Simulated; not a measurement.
# Magnetic order in a calculation of NaNiO₂

NaNiO₂ in the monoclinic space group P2₁/c. Collinear spins, PBE+U. Red arrows stand for moments up, blue ones for moments down; the arrows' direction in space is only a way to draw them. Other atoms are drawn small. Thin lines mark a cell that repeats in the calculation.

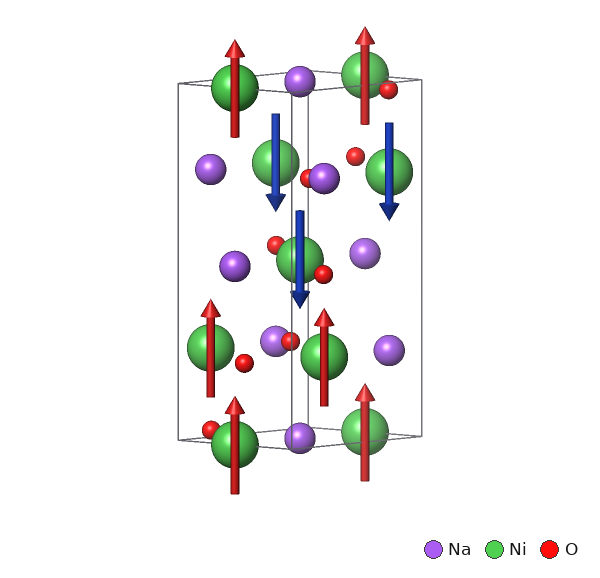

The Ni atoms carry 0.93 μB each, as the program attributes them to the atoms. Counted once each, as many moments point up as down, so the order is antiferromagnetic; the picture shows some atoms more than once. Seen from any one Ni atom, of the 4 Ni at 2.92 Å, 2 are parallel and 2 antiparallel; both Ni at 3.00 Å are parallel; both Ni at 5.01 Å are antiparallel. Whether this order is the lowest in energy takes runs of other orders to tell.

Cost of the run (SCF, PBE+U, spin-polarised, NaNiO2, 16 atoms, k-mesh 3×10×6, cutoff 420 eV): 1.8 min of wall time on 4 threads of Arm Neoverse V1, shared host.
